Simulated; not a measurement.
# How the lattice of Li₂Se takes up heat

Li₂Se (space group Fm3̄m, No. 225), a = 5.849 Å. The phonons behind the curve were computed with LDA from force constants that density-functional perturbation theory gave on 4 × 4 × 4 wavevectors (a plane-wave cutoff of 420 eV and 8 × 8 × 8 k-points), at the computed lattice constants.

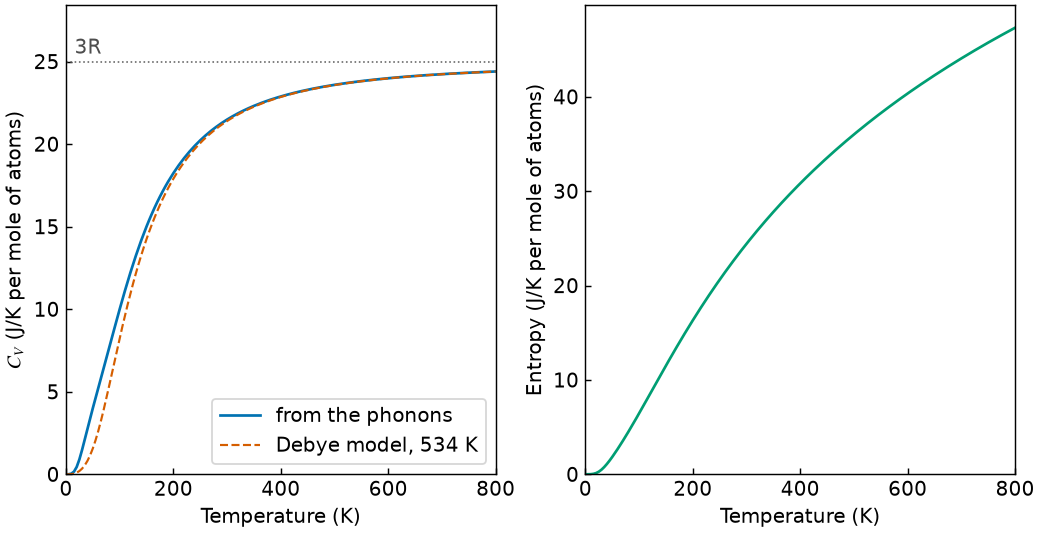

At 300 K the heat capacity is 21.5 J/K per mole of atoms, 86 % of the classical 3R = 24.9. It passes half of the classical value at 122 K. The highest phonon frequency is 475 cm⁻¹, which corresponds to 683 K: far below that temperature the stiffest modes are hardly excited. The dashed line is a Debye model with 534 K, taken from the second moment of the spectrum. It departs most near 60 K, where it is 2.6 J/K lower than the sum over the computed modes. The vibrational entropy at 300 K is 24.4 J/K per mole of atoms. All of this is harmonic, at constant volume.

Measured cost: 78 s on 4 threads of Arm Neoverse V2, shared host (DFPT phonons, LDA, Li2Se, 3 atoms, k-mesh 8×8×8, cutoff 420 eV, q-mesh 4×4×4).
